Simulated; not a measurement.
**Al₂H (doublet): one geometry, many settings at distance Al1–H3 = 2.271 Å**

What do other methods and options give for Al₂H (doublet) at this geometry, and how long do they take?

The runs use an electronic-structure code, Gaussian basis; the settings change from run to run.

15 further runs of the same task are left out: 13 that didn't finish, 2 set aside as unsound or not needed.

### Step 1. The system

The geometry derives from a PBE0/def2-TZVP stationary point (not a proven minimum). One bond is set to the value named and the two fragments are kept rigid.

3 atoms, charge 0, spin multiplicity 2.

Atoms are counted from 1 here; the program's logs count them from 0.

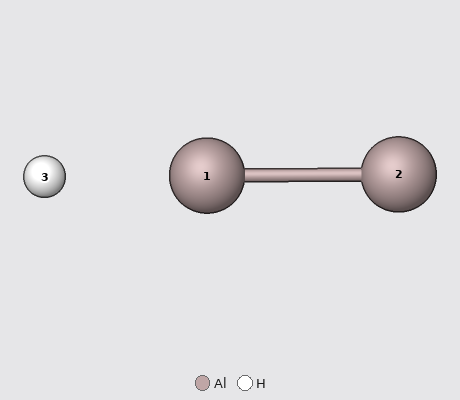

The structure; aluminium light grey, hydrogen white; atoms are numbered from 1 in the order of the file.

Geometry (Å):

```xyz
3
charge 0, multiplicity 2
Al    0.0000    0.0000    0.1353
Al    0.0000    0.0000   -2.5416
H     0.0000    0.0000    2.4063
```

### Step 2. CCSD on ROHF/6-31G

The input, in.yaml:

```yaml
crystal:
  periodic: [false, false, false]
  atoms:
    - {symbol: Al, position_ang: [0.000000, 0.000000, 0.135313]}
    - {symbol: Al, position_ang: [0.000000, 0.000000, -2.541625]}
    - {symbol: H, position_ang: [0.000000, 0.000000, 2.406313]}
basis:
  gaussian: {orbitals: 6-31G}
magnetization: {spin_polarized: false, initial_magnetization: 1}
hamiltonian: {pseudopotentials: {relativity: none}}
correlation: {method: ccsd, electrons: outside_noble_gas}
```

On the command line:

```sh
dft run in.yaml --threads 1 --pin off --events-out ev --progress --plain --max-ram 2393MiB
```

Log:

```text
Functional definition: HF
  name "HF"
  cite "Fock, Z. Phys. 61, 126 (1930) doi:10.1007/BF01340294"
  parent pbe
  exchange = exact_x
  correlation = 0
308 factors; integrals over basis functions are off by at most 1.2e-4 eV
mean field evaluation 1: about -13176.1226 eV, gradient 9.2e0 eV
mean field evaluation 2: about -13176.1242 eV, gradient 9.2e0 eV
mean field evaluation 4: about -13177.0732 eV, gradient 9.7e-1 eV
mean field evaluation 8: about -13177.0941 eV, gradient 3.0e-2 eV
mean field evaluation 16: about -13177.0838 eV, gradient 2.9e-1 eV
mean field evaluation 32: about -13177.0677 eV, gradient 5.5e-1 eV
mean field evaluation 64: about -13174.7976 eV, gradient 5.1e-1 eV
mean field evaluation 96: about -13174.7969 eV, gradient 4.1e-4 eV
mean field evaluation 128: about -13177.0748 eV, gradient 9.7e-1 eV
mean field -13177.09407624 eV, -484.2492755467 hartree, gradient 2.4e-6 eV, S^2 0.750000; 7 other end points of the search recorded, 0 dependent functions left out
mean field evaluation 160: about -13177.0974 eV, gradient 1.8e0 eV
mean field evaluation 192: about -13177.1696 eV, gradient 5.1e-2 eV
mean field evaluation 224: about -13177.1705 eV, gradient 1.9e-4 eV
mean field evaluation 256: about -13176.2739 eV, gradient 3.6e-1 eV
mean field evaluation 288: about -13176.3478 eV, gradient 4.1e-1 eV
determinant -13177.09407624 eV, -484.2492755467 hartree, with singles and doubles -13179.70253461 eV, -484.3451346237 hartree
determinant -13175.41988943 eV, -484.1877503163 hartree, with singles and doubles -13178.02257352 eV, -484.2833971922 hartree
determinant -13174.79691867 eV, -484.1648565632 hartree, with singles and doubles -13178.07389186 eV, -484.2852831066 hartree
determinant -13174.75187602 eV, -484.1632012761 hartree, with singles and doubles -13177.61417995 eV, -484.2683890054 hartree
10 core orbitals not correlated: weight in the atoms' cores, before any rotation towards them, 1.000 or more for the frozen orbitals, at most 0.000 for the correlated occupied ones
reference -13177.09407624 eV, -484.2492755467 hartree; 4, 3 occupied and 14, 15 virtual orbitals, 308 factors
second order -1.68306210 eV of doubles, -0.00724937 eV of singles
cycle   1  -2.60766023 eV  change    8.0e-4 eV  update   1.1e-3
cycle   2  -2.60714941 eV  change    5.1e-4 eV  update   7.5e-4
cycle   3  -2.60693625 eV  change    2.1e-4 eV  update   4.3e-4
cycle   4  -2.60717588 eV  change   -2.4e-4 eV  update   1.9e-4
cycle   5  -2.60731317 eV  change   -1.4e-4 eV  update   6.4e-5
cycle   6  -2.60735308 eV  change   -4.0e-5 eV  update   2.9e-5
cycle   7  -2.60734302 eV  change    1.0e-5 eV  update   1.4e-5
cycle   8  -2.60732778 eV  change    1.5e-5 eV  update   6.1e-6
cycle   9  -2.60732219 eV  change    5.6e-6 eV  update   2.6e-6
Total energy: -13179.70139843 eV, -484.3450928697 hartree
```

Run time: 0.99 s. Hardware: 1 thread of Intel Xeon Platinum 8488C, shared host.

From the report: correlation -2.6073 eV; T1 0.029; largest double amplitude 0.15.

### Step 3. BCCD(T) on UHF/cc-pVDZ

The input, in.yaml:

```yaml
crystal:
  periodic: [false, false, false]
  atoms:
    - {symbol: Al, position_ang: [0.000000, 0.000000, 0.135313]}
    - {symbol: Al, position_ang: [0.000000, 0.000000, -2.541625]}
    - {symbol: H, position_ang: [0.000000, 0.000000, 2.406313]}
basis:
  gaussian: {orbitals: cc-pVDZ}
magnetization: {spin_polarized: true, initial_magnetization: 1}
correlation: {method: bccd_t, electrons: outside_noble_gas}
scf: {lower_state_search: light}
```

Same command.

Log:

```text
Functional definition: HF
  name "HF"
  cite "Fock, Z. Phys. 61, 126 (1930) doi:10.1007/BF01340294"
  parent pbe
  exchange = exact_x
  correlation = 0
406 factors; integrals over basis functions are off by at most 1.1e-3 eV
mean field evaluation 1: about -13177.2953 eV, gradient 7.1e0 eV
mean field evaluation 2: about -13177.3005 eV, gradient 7.1e0 eV
mean field evaluation 4: about -13178.3694 eV, gradient 9.4e-1 eV
mean field evaluation 8: about -13178.4043 eV, gradient 1.5e-1 eV
mean field evaluation 16: about -13178.3779 eV, gradient 1.7e0 eV
mean field evaluation 32: about -13178.3965 eV, gradient 3.0e-1 eV
mean field evaluation 64: about -13178.4111 eV, gradient 2.2e-1 eV
mean field evaluation 96: about -13178.4601 eV, gradient 8.1e-5 eV
mean field evaluation 128: about -13178.4599 eV, gradient 1.8e-2 eV
mean field evaluation 160: about -13178.4582 eV, gradient 2.2e-1 eV
mean field evaluation 192: about -13177.6709 eV, gradient 6.1e-1 eV
mean field evaluation 224: about -13172.7438 eV, gradient 8.8e0 eV
mean field evaluation 256: about -13178.4209 eV, gradient 6.5e-3 eV
mean field evaluation 288: about -13177.4457 eV, gradient 4.3e-2 eV
mean field evaluation 320: about -13176.9583 eV, gradient 2.5e-1 eV
mean field evaluation 352: about -13176.4074 eV, gradient 2.6e0 eV
mean field evaluation 384: about -13176.7592 eV, gradient 4.8e-3 eV
mean field evaluation 416: about -13176.7581 eV, gradient 8.8e-2 eV
mean field evaluation 448: about -13176.7592 eV, gradient 1.8e-3 eV
mean field evaluation 480: about -13175.9355 eV, gradient 1.0e-2 eV
mean field evaluation 512: about -13174.8763 eV, gradient 2.8e0 eV
mean field evaluation 544: about -13175.2416 eV, gradient 8.5e-3 eV
mean field evaluation 576: about -13178.3965 eV, gradient 2.8e-1 eV
mean field evaluation 608: about -13177.4461 eV, gradient 3.8e-2 eV
mean field evaluation 640: about -13177.3917 eV, gradient 1.9e0 eV
mean field evaluation 672: about -13176.7348 eV, gradient 4.3e-3 eV
mean field evaluation 704: about -13174.7065 eV, gradient 3.3e0 eV
mean field evaluation 736: about -13176.7592 eV, gradient 7.9e-4 eV
mean field evaluation 768: about -13174.4119 eV, gradient 4.4e0 eV
mean field evaluation 800: about -13175.8946 eV, gradient 7.3e-2 eV
mean field evaluation 832: about -13175.8932 eV, gradient 3.0e-3 eV
mean field evaluation 864: about -13176.3392 eV, gradient 1.8e-4 eV
mean field evaluation 896: about -13175.2443 eV, gradient 3.0e-1 eV
mean field evaluation 928: about -13174.8296 eV, gradient 3.7e0 eV
mean field evaluation 960: about -13175.2660 eV, gradient 1.1e-1 eV
mean field evaluation 992: about -13175.2680 eV, gradient 1.0e-3 eV
mean field evaluation 1024: about -13178.4035 eV, gradient 3.4e-3 eV
mean field evaluation 1056: about -13177.4312 eV, gradient 3.9e-1 eV
mean field evaluation 1088: about -13177.4465 eV, gradient 5.4e-2 eV
mean field evaluation 1120: about -13176.7343 eV, gradient 9.5e-2 eV
mean field evaluation 1152: about -13176.7348 eV, gradient 1.3e-3 eV
mean field evaluation 1184: about -13175.8934 eV, gradient 8.3e-2 eV
mean field evaluation 1216: about -13176.7167 eV, gradient 6.1e-1 eV
mean field evaluation 1248: about -13176.1262 eV, gradient 2.0e0 eV
mean field evaluation 1280: about -13178.4168 eV, gradient 3.9e-1 eV
mean field evaluation 1312: about -13177.5897 eV, gradient 1.5e-3 eV
mean field evaluation 1344: about -13172.5434 eV, gradient 1.1e1 eV
mean field evaluation 1376: about -13178.4101 eV, gradient 6.4e-2 eV
mean field -13178.46012107 eV, -484.2994767681 hartree, gradient 3.5e-6 eV, S^2 1.100248; 30 other end points of the search recorded, 0 dependent functions left out
determinant -13178.46012107 eV, -484.2994767681 hartree, with singles and doubles -13182.04615555 eV, -484.4312611046 hartree
determinant -13178.42931804 eV, -484.2983447777 hartree, with singles and doubles -13182.05852649 eV, -484.4317157285 hartree
determinant -13178.42085763 eV, -484.2980338633 hartree, with singles and doubles -13182.06990723 eV, -484.4321339627 hartree
determinant -13177.58970345 eV, -484.2674895106 hartree, with singles and doubles -13180.72735474 eV, -484.3827960687 hartree
determinant -13177.44562610 eV, -484.2621947658 hartree, with singles and doubles -13180.71397671 eV, -484.3823044354 hartree
determinant -13176.96115842 eV, -484.2443909070 hartree, with singles and doubles -13180.48385310 eV, -484.3738475486 hartree
determinant -13176.75918678 eV, -484.2369685859 hartree, with singles and doubles -13179.82141249 eV, -484.3495033054 hartree
determinant -13176.73479160 eV, -484.2360720796 hartree, with singles and doubles -13180.33530000 eV, -484.3683883230 hartree
determinant -13176.33915311 eV, -484.2215326333 hartree, with singles and doubles -13179.13976134 eV, -484.3244530876 hartree
determinant -13175.93556552 eV, -484.2067010629 hartree, with singles and doubles -13179.74376369 eV, -484.3466497644 hartree
determinant -13175.89320942 eV, -484.2051445049 hartree, with singles and doubles -13179.87607322 eV, -484.3515120500 hartree
determinant -13175.26796192 eV, -484.1821670833 hartree, with singles and doubles -13178.66987157 eV, -484.3071849570 hartree
determinant -13175.24159560 eV, -484.1811981389 hartree, with singles and doubles -13178.85468741 eV, -484.3139768136 hartree
determinant -13175.21706555 eV, -484.1802966759 hartree, with singles and doubles -13178.91838391 eV, -484.3163176169 hartree
determinant -13178.46012107 eV, -484.2994767681 hartree, with singles and doubles -13182.05168588 eV, -484.4314643406 hartree
determinant -13178.42931804 eV, -484.2983447777 hartree, with singles and doubles -13182.07246969 eV, -484.4322281316 hartree
determinant -13178.42085763 eV, -484.2980338633 hartree, with singles and doubles -13182.07547726 eV, -484.4323386575 hartree
mean field evaluation 1408: about -13178.4092 eV, gradient 9.0e-2 eV
10 core orbitals not correlated: weight in the atoms' cores, before any rotation towards them, 1.000 or more for the frozen orbitals, at most 0.000 for the correlated occupied ones
reference -13178.42085763 eV, -484.2980338633 hartree; 4, 3 occupied and 27, 28 virtual orbitals, 406 factors
second order -2.54754731 eV of doubles, -0.00000000 eV of singles
cycle   1  -3.67973742 eV  change   -2.5e-2 eV  update   2.7e-2
cycle   2  -3.66634554 eV  change    1.3e-2 eV  update   1.5e-2
cycle   3  -3.65259173 eV  change    1.4e-2 eV  update   1.1e-2
cycle   4  -3.65337676 eV  change   -7.9e-4 eV  update   7.2e-3
cycle   5  -3.65614210 eV  change   -2.8e-3 eV  update   4.0e-3
cycle   6  -3.65615967 eV  change   -1.8e-5 eV  update   1.7e-3
cycle   7  -3.65622665 eV  change   -6.7e-5 eV  update   8.3e-4
cycle   8  -3.65606670 eV  change    1.6e-4 eV  update   4.0e-4
cycle   9  -3.65605285 eV  change    1.4e-5 eV  update   2.2e-4
cycle  10  -3.65608829 eV  change   -3.5e-5 eV  update   1.1e-4
cycle  11  -3.65608353 eV  change    4.8e-6 eV  update   5.3e-5
cycle  12  -3.65608546 eV  change   -1.9e-6 eV  update   2.7e-5
cycle  13  -3.65607635 eV  change    9.1e-6 eV  update   1.5e-5
cycle  14  -3.65607599 eV  change    3.6e-7 eV  update   6.9e-6
perturbative correction -0.17582185 eV, -0.0064613338 hartree
Total energy: -13182.25275547 eV, -484.4388535117 hartree
```

It took 5.5 s on 1 thread of Intel Xeon Platinum 8488C, shared host.

From the report: ⟨S²⟩ of the determinant 0.989 (pure doublet: 0.75); correlation -3.8319 eV; largest double amplitude 0.14.

### Step 4. CCSDT on ROHF/def2-SVP

The input, in.yaml:

```yaml
crystal:
  periodic: [false, false, false]
  atoms:
    - {symbol: Al, position_ang: [0.000000, 0.000000, 0.135313]}
    - {symbol: Al, position_ang: [0.000000, 0.000000, -2.541625]}
    - {symbol: H, position_ang: [0.000000, 0.000000, 2.406313]}
basis:
  gaussian: {orbitals: def2-SVP, point_charges: [{charge: 0.50, position_ang: [4.351, 0.914, 0.060]}]}
magnetization: {spin_polarized: false, initial_magnetization: 1}
correlation: {method: ccsdt, electrons: valence, diis_vectors: 12}
scf: {omitted_lower_state_checks: [cluster_reference]}
```

The command is unchanged.

Log:

```text
Functional definition: HF
  name "HF"
  cite "Fock, Z. Phys. 61, 126 (1930) doi:10.1007/BF01340294"
  parent pbe
  exchange = exact_x
  correlation = 0
these checks for a lower state are left out or cut short: cluster_reference
614 factors; integrals over basis functions are off by at most 1.4e-7 eV
mean field evaluation 1: about -13172.7228 eV, gradient 9.7e0 eV
mean field evaluation 2: about -13172.7311 eV, gradient 9.7e0 eV
mean field evaluation 4: about -13173.7840 eV, gradient 1.3e0 eV
mean field evaluation 8: about -13173.8195 eV, gradient 2.9e-1 eV
mean field evaluation 16: about -13173.7453 eV, gradient 7.1e-1 eV
mean field evaluation 32: about -13172.7066 eV, gradient 4.8e0 eV
mean field -13173.82548244 eV, -484.1291569402 hartree, gradient 2.3e-6 eV, S^2 0.750000; 7 other end points of the search recorded, 0 dependent functions left out
10 core orbitals not correlated: weight in the atoms' cores, before any rotation towards them, 1.000 or more for the frozen orbitals, at most 0.000 for the correlated occupied ones
reference -13173.82548244 eV, -484.1291569402 hartree; 4, 3 occupied and 27, 28 virtual orbitals, 614 factors
second order -2.58953686 eV of doubles, -0.02622261 eV of singles
cycle   1  -3.20150402 eV  change   -5.9e-1 eV  update   1.0e-1
cycle   2  -3.67313456 eV  change   -4.7e-1 eV  update   5.6e-2
cycle   3  -3.76144547 eV  change   -8.8e-2 eV  update   2.6e-2
cycle   4  -3.78059262 eV  change   -1.9e-2 eV  update   1.3e-2
cycle   5  -3.79282472 eV  change   -1.2e-2 eV  update   6.3e-3
cycle   6  -3.79238844 eV  change    4.4e-4 eV  update   3.4e-3
cycle   7  -3.79125404 eV  change    1.1e-3 eV  update   1.7e-3
cycle   8  -3.79216606 eV  change   -9.1e-4 eV  update   1.1e-3
cycle   9  -3.79318464 eV  change   -1.0e-3 eV  update   6.6e-4
cycle  10  -3.79284777 eV  change    3.4e-4 eV  update   4.1e-4
cycle  11  -3.79251615 eV  change    3.3e-4 eV  update   2.3e-4
cycle  12  -3.79270274 eV  change   -1.9e-4 eV  update   1.4e-4
cycle  13  -3.79281684 eV  change   -1.1e-4 eV  update   7.8e-5
cycle  14  -3.79272150 eV  change    9.5e-5 eV  update   4.7e-5
cycle  15  -3.79272692 eV  change   -5.4e-6 eV  update   2.9e-5
cycle  16  -3.79272427 eV  change    2.6e-6 eV  update   1.7e-5
cycle  17  -3.79274504 eV  change   -2.1e-5 eV  update   9.1e-6
cycle  18  -3.79274921 eV  change   -4.2e-6 eV  update   4.0e-6
cycle  19  -3.79274590 eV  change    3.3e-6 eV  update   2.4e-6
cycle  20  -3.79274438 eV  change    1.5e-6 eV  update   1.4e-6
cycle  21  -3.79274487 eV  change   -5.0e-7 eV  update   8.1e-7
cycle  22  -3.79274548 eV  change   -6.0e-7 eV  update   4.8e-7
Total energy: -13177.61822792 eV, -484.2685377657 hartree
Checks for a lower state left out: cluster_reference
```

Wall time 2.6 s (1 thread of Intel Xeon Platinum 8488C, shared host).

From the report: correlation -3.7927 eV; T1 0.034; largest double amplitude 0.16.

### Step 5. CCSDT(Q)/B on ROHF/6-31G

The input, in.yaml:

```yaml
crystal:
  periodic: [false, false, false]
  atoms:
    - {symbol: Al, position_ang: [0.000000, 0.000000, 0.135313]}
    - {symbol: Al, position_ang: [0.000000, 0.000000, -2.541625]}
    - {symbol: H, position_ang: [0.000000, 0.000000, 2.406313]}
basis:
  gaussian: {orbitals: 6-31G, fitting: {mean_field: def2-universal-jkfit}}
magnetization: {spin_polarized: false, initial_magnetization: 1}
hamiltonian: {pseudopotentials: {relativity: scalar}}
correlation: {method: ccsdt_q_b, electrons: valence}
output: {forces: true}
```

Launched as before.

Log:

```text
Functional definition: HF
  name "HF"
  cite "Fock, Z. Phys. 61, 126 (1930) doi:10.1007/BF01340294"
  parent pbe
  exchange = exact_x
  correlation = 0
274 factors; integrals over basis functions are off by at most 1.2e-1 eV
mean field evaluation 1: about -13197.7090 eV, gradient 9.2e0 eV
mean field evaluation 2: about -13198.5825 eV, gradient 3.1e0 eV
mean field evaluation 4: about -13198.6738 eV, gradient 2.9e-1 eV
mean field evaluation 8: about -13197.7090 eV, gradient 9.2e0 eV
mean field evaluation 16: about -13197.7190 eV, gradient 4.2e0 eV
mean field evaluation 32: about -13198.6801 eV, gradient 2.7e-3 eV
mean field evaluation 64: about -13196.3718 eV, gradient 6.4e-2 eV
mean field evaluation 96: about -13198.6800 eV, gradient 3.2e-2 eV
mean field -13198.68007791 eV, -485.0425464766 hartree, gradient 2.3e-6 eV, S^2 0.750000; 7 other end points of the search recorded, 0 dependent functions left out
mean field evaluation 128: about -13198.6095 eV, gradient 2.0e0 eV
mean field evaluation 160: about -13197.9540 eV, gradient 3.3e0 eV
mean field evaluation 192: about -13198.7537 eV, gradient 1.8e-1 eV
mean field evaluation 224: about -13198.1379 eV, gradient 1.1e0 eV
determinant -13198.68007791 eV, -485.0425464766 hartree, with singles and doubles -13201.28964115 eV, -485.1384461568 hartree
determinant -13197.01201756 eV, -484.9812463893 hartree, with singles and doubles -13199.61593897 eV, -485.0769387362 hartree
determinant -13196.37124073 eV, -484.9576982752 hartree, with singles and doubles -13199.65181197 eV, -485.0782570447 hartree
determinant -13196.33962003 eV, -484.9565362359 hartree, with singles and doubles -13199.20226803 eV, -485.0617366096 hartree
10 core orbitals not correlated: weight in the atoms' cores, before any rotation towards them, 1.000 or more for the frozen orbitals, at most 0.000 for the correlated occupied ones
reference -13198.68007791 eV, -485.0425464766 hartree; 4, 3 occupied and 14, 15 virtual orbitals, 274 factors
second order -1.68306131 eV of doubles, -0.00719824 eV of singles
cycle   1  -2.21686054 eV  change   -5.3e-1 eV  update   1.0e-1
cycle   2  -2.65191281 eV  change   -4.4e-1 eV  update   5.5e-2
cycle   3  -2.69769073 eV  change   -4.6e-2 eV  update   2.0e-2
cycle   4  -2.71830618 eV  change   -2.1e-2 eV  update   1.1e-2
cycle   5  -2.72696064 eV  change   -8.7e-3 eV  update   4.7e-3
cycle   6  -2.72480474 eV  change    2.2e-3 eV  update   2.3e-3
cycle   7  -2.72364269 eV  change    1.2e-3 eV  update   1.4e-3
cycle   8  -2.72469300 eV  change   -1.1e-3 eV  update   8.1e-4
cycle   9  -2.72517530 eV  change   -4.8e-4 eV  update   5.1e-4
cycle  10  -2.72470389 eV  change    4.7e-4 eV  update   3.2e-4
cycle  11  -2.72479524 eV  change   -9.1e-5 eV  update   1.8e-4
cycle  12  -2.72483000 eV  change   -3.5e-5 eV  update   1.0e-4
cycle  13  -2.72492069 eV  change   -9.1e-5 eV  update   5.4e-5
cycle  14  -2.72492126 eV  change   -5.7e-7 eV  update   3.1e-5
cycle  15  -2.72490254 eV  change    1.9e-5 eV  update   1.8e-5
cycle  16  -2.72489859 eV  change    4.0e-6 eV  update   9.3e-6
cycle  17  -2.72490049 eV  change   -1.9e-6 eV  update   5.4e-6
cycle  18  -2.72490381 eV  change   -3.3e-6 eV  update   3.2e-6
cycle  19  -2.72490650 eV  change   -2.7e-6 eV  update   1.5e-6
cycle  20  -2.72490780 eV  change   -1.3e-6 eV  update   9.0e-7
cycle  21  -2.72490772 eV  change    8.2e-8 eV  update   5.2e-7
perturbative correction -0.00503650 eV, -0.0001850879 hartree
the calculation of the forces begins
Total energy: -13201.41002213 eV, -485.1428700762 hartree
Relativity: scalar
Atom 0 at     0.000000     0.000000     0.135313 Å, force    -0.000000     0.000000     2.360516 eV/Å
Atom 1 at     0.000000     0.000000    -2.541625 Å, force     0.000000    -0.000000    -0.655126 eV/Å
Atom 2 at     0.000000     0.000000     2.406313 Å, force    -0.000000     0.000000    -1.705391 eV/Å
Dipole moment:     0.000000     0.000000    -0.430355 e Å
```

Run time: 7 s. Hardware: 1 thread of Intel Xeon Platinum 8488C, shared host.

From the report: correlation -2.7299 eV; T1 0.031; largest double amplitude 0.17.

(Part 1 of 2 ends here.)
